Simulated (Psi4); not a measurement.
**C2H4Cl2 (SMILES CC(Cl)Cl) at M06-2X/cc-pVDZ**

Aim: the vertical ionisation energy of C2H4Cl2 at M06-2X/cc-pVDZ, from 2 runs. 

The results are computed with Psi4 1.11.

2 further runs of the same task are left out: 2 set aside as unsound or not needed.

**The experiment to reproduce.**

From NIST CCCBDB, for the gas: dipole moment 2.06 D.

How close the calculation comes is told below.

## Step 1: The structure to begin with

The species is C2H4Cl2 (8 atoms), meant as a singlet with charge 0. SMILES: `CC(Cl)Cl`. The shape is that of a PBE0-D4/def2-TZVP optimisation.

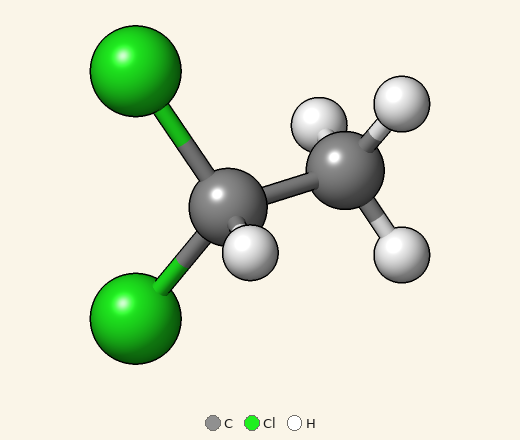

The structure, seen from a chosen angle (carbon grey, chlorine green, hydrogen white).

## Step 2: Energy and gradient at M06-2X/cc-pVDZ

Contents of c2h4cl2.in:

```
memory 2200 mb

molecule m {
  0 1
  C
  C 1 r2
  Cl 2 r3 1 a3
  Cl 2 r4 1 a4 3 d4
  H 1 r5 2 a5 4 d5
  H 1 r6 5 a6 2 d6
  H 1 r7 5 a7 6 d7
  H 2 r8 1 a8 5 d8

  r2 = 1.503627
  r3 = 1.777298
  a3 = 110.84227
  r4 = 1.777298
  a4 = 110.84208
  d4 = -122.91601
  r5 = 1.090099
  a5 = 110.3849
  d5 = -61.4606
  r6 = 1.091357
  a6 = 109.00453
  d6 = -120.45437
  r7 = 1.091366
  a7 = 109.00346
  d7 = -119.09256
  r8 = 1.087129
  a8 = 112.54827
  d8 = 179.99766
  symmetry c1
  no_reorient
  no_com
}

set globals {
  basis                cc-pVDZ
  puream               true
  e_convergence        1e-09
  d_convergence        1e-08
  scf_type             pk
  dft_radial_points    99
  dft_spherical_points 590
}

result, w = gradient('m06-2x', return_wfn=True)
oeprop(w, 'DIPOLE', 'MULLIKEN_CHARGES', 'MAYER_INDICES', title='M06-2X')
```

The run is started by

```
$ psi4 c2h4cl2.in c2h4cl2.out -n 1
```

c2h4cl2.out (excerpt; [...] marks lines left out):

```text
[...]
  Running in c1 symmetry.
[...]
  Nuclear repulsion =  209.822871830091458
[...]
  Multiplicity = 1
[...]
  Nalpha       = 25
  Nbeta        = 25
[...]
    Number of basis functions: 84
[...]
   @RKS iter   1:  -998.84723236803529   -6.95988e-02   5.36918e-03 ADIIS/DIIS
[...]
   @RKS iter  11:  -998.95466188833666   -3.75167e-12   4.51829e-09 DIIS
[...]
    Orbital Energies [Eh]
    ---------------------
    Doubly Occupied:
       1A   -102.662731     2A   -102.662731     3A    -10.669940
       4A    -10.568651     5A     -9.808865     6A     -9.808825
       7A     -7.530368     8A     -7.530367     9A     -7.523212
      10A     -7.523212    11A     -7.523029    12A     -7.523028
      13A     -1.011842    14A     -0.916499    15A     -0.843019
      16A     -0.698592    17A     -0.565024    18A     -0.537496
      19A     -0.508006    20A     -0.459206    21A     -0.453268
      22A     -0.386703    23A     -0.382338    24A     -0.362264
      25A     -0.360948
[...]
  @RKS Final Energy:  -998.95466188833666
   => Energetics <=
    Nuclear Repulsion Energy =            209.8228718300914579
    One-Electron Energy =               -1793.4177598794819914
    Two-Electron Energy =                 617.3199268637364412
    DFT Exchange-Correlation Energy =     -32.6797007026824957
    Empirical Dispersion Energy =           0.0000000000000000
    VV10 Nonlocal Energy =                  0.0000000000000000
    Total Energy =                       -998.9546618883366591
[...]
  -Total Gradient:
     Atom            X                  Y                   Z
    ------   -----------------  -----------------  -----------------
       1       -0.000548095821    -0.000290749375     0.000798465870
       2       -0.001266805698    -0.000689790455     0.001216744560
       3        0.000022798693     0.006271298417    -0.002088245263
       4        0.005277765181    -0.003388627747    -0.002088669251
       5        0.004573244524     0.002486490167     0.001224208753
       6       -0.000114707958    -0.004668211278     0.001342223746
       7       -0.003977002595     0.002437093762     0.001340355673
       8       -0.004023249300    -0.002187985161    -0.001695851273
[...]
 Multipole Moments:
 ------------------------------------------------------------------------------------
     Multipole            Electronic (a.u.)      Nuclear  (a.u.)        Total (a.u.)
 ------------------------------------------------------------------------------------
 L = 1.  Multiply by 2.5417464519 to convert [e a0] to [Debye]
 Dipole X            :         -2.5430198            3.0480507            0.5050309
 Dipole Y            :         -1.3831409            1.6578260            0.2746851
 Dipole Z            :          5.8515961           -6.4488755           -0.5972795
 Magnitude           :                                                    0.8290059
[...]
  Mulliken Charges: (a.u.)
   Center  Symbol    Alpha    Beta     Spin     Total
       1     C     2.99642  2.99642  0.00000  0.00715
       2     C     3.10468  3.10468  0.00000 -0.20937
       3    CL     8.52810  8.52810  0.00000 -0.05621
       4    CL     8.52811  8.52811  0.00000 -0.05621
       5     H     0.46541  0.46541  0.00000  0.06918
       6     H     0.46814  0.46814  0.00000  0.06372
       7     H     0.46814  0.46814  0.00000  0.06372
       8     H     0.44100  0.44100  0.00000  0.11801
   Total alpha = 25.00000, Total beta = 25.00000, Total charge = -0.00000
[...]
```

Wall time 1.7 min (1 thread of Intel Xeon Platinum 8259CL at 2.50GHz (Skylake/Cascade Lake), shared host); peak memory 1.3 GiB.

## Step 3: The doublet cation: a single-point energy at UM06-2X/cc-pVDZ

Contents of job.py:

```python
import psi4

psi4.set_memory(2200000000)
psi4.set_num_threads(1)
psi4.set_output_file('psi4.out', False)

geom = psi4.geometry("""
1 2
C      0.213020     0.798120    -0.002120
C     -0.185930    -0.645420     0.131760
Cl     1.107800    -1.715690    -0.450970
Cl    -1.697540    -0.967710    -0.745710
H      0.389570     1.047800    -1.048450
H     -0.583060     1.435840     0.385990
H      1.127130     0.979860     0.565730
H     -0.370980    -0.932790     1.163760
symmetry c1
""")

psi4.set_options({
    'basis': 'cc-pVDZ',
    'reference': 'uks',
    'puream': True,
    'e_convergence': 1e-09,
    'd_convergence': 1e-08,
    'scf_type': 'pk',
    'dft_radial_points': 99,
    'dft_spherical_points': 590,
    'maxiter': 100,
})

result, w = psi4.energy("m06-2x", return_wfn=True)
psi4.oeprop(w, "LOWDIN_CHARGES", "MAYER_INDICES", "QUADRUPOLE", title="M06-2X")
print(f'total energy {result:.8f} hartree = {result * 27.211386:.5f} eV')
```

The run is started by

```
$ python job.py
```

psi4.out (excerpt; [...] marks lines left out):

```text
[...]
  Running in c1 symmetry.
[...]
  Nuclear repulsion =  209.822857765772625
[...]
  Multiplicity = 2
[...]
  Nalpha       = 25
  Nbeta        = 24
[...]
    Number of basis functions: 84
[...]
   @UKS iter   1:  -998.42919245390976    3.48441e-01   5.50189e-03 ADIIS/DIIS
[...]
   @UKS iter  17:  -998.54234906299860   -1.08002e-11   7.69190e-09 DIIS
[...]
   @S^2 Observed:                7.567762830E-01
[...]
  @UKS Final Energy:  -998.54234906299860
   => Energetics <=
    Nuclear Repulsion Energy =            209.8228577657726248
    One-Electron Energy =               -1780.2381435515940211
    Two-Electron Energy =                 604.3690781654104285
    DFT Exchange-Correlation Energy =     -32.4961414425876214
    Empirical Dispersion Energy =           0.0000000000000000
    VV10 Nonlocal Energy =                  0.0000000000000000
    Total Energy =                       -998.5423490629985963
[...]
 Multipole Moments:
 ------------------------------------------------------------------------------------
     Multipole            Electronic (a.u.)      Nuclear  (a.u.)        Total (a.u.)
 ------------------------------------------------------------------------------------
 L = 1.  Multiply by 2.5417464519 to convert [e a0] to [Debye]
 Dipole X            :         -1.3813299            1.4538219            0.0724920
 Dipole Y            :         -6.1260457            6.5811276            0.4550819
 Dipole Z            :         -2.3991082            2.8639390            0.4648308
 Magnitude           :                                                    0.6545398
 L = 2.  Multiply by 1.3450342976 to convert [e a0^2] to [Debye ang]
 Quadrupole XX       :       -271.2549884          251.8030018          -19.4519865
 Quadrupole XY       :         32.7372127          -33.6161392           -0.8789264
[...]
```

Standard output:

```text
total energy -998.54234906 hartree = -27171.72130 eV
```

Wall time 1.9 min (1 thread of Intel Xeon Platinum 8259CL at 2.50GHz (Skylake/Cascade Lake), shared host); peak memory 1.3 GiB.

## Step 4: Outcome

Level: M06-2X/cc-pVDZ.

| quantity | value |
| --- | --- |
| singlet C2H4Cl2: total energy | -998.95466 Eh |
| singlet C2H4Cl2: dipole moment | 2.11 D |
| singlet C2H4Cl2: HOMO energy | -9.82 eV |
| singlet C2H4Cl2: LUMO energy | 1.42 eV |
| singlet C2H4Cl2: HOMO–LUMO gap | 11.24 eV |
| singlet C2H4Cl2: largest force on an atom | 0.340 eV/Å |
| doublet cation: total energy | -998.54235 Eh |
| doublet cation: HOMO energy (highest over α and β) | -16.43 eV |
| doublet cation: LUMO energy (lowest over α and β) | -12.69 eV |
| doublet cation: ⟨S²⟩ | 0.757 |
| vertical ionisation energy (to the doublet cation) | 11.220 eV |

In words: Removing an electron at fixed nuclei costs 11.22 eV (1083 kJ/mol). The largest force (singlet C2H4Cl2) is 0.34 eV/Å: the shape isn't a stationary point for this species at this level. −ε(HOMO) before ionisation, 9.82 eV, is 1.40 eV below this ionisation energy. Mulliken charges (singlet C2H4Cl2) run from -0.21 on C2 to +0.12 on H8; they depend strongly on the basis. At M06-2X/cc-pVDZ: Experiment gives 2.06 D for the dipole moment (NIST CCCBDB), so the computed value is 0.05 D (2.3 %) too high.
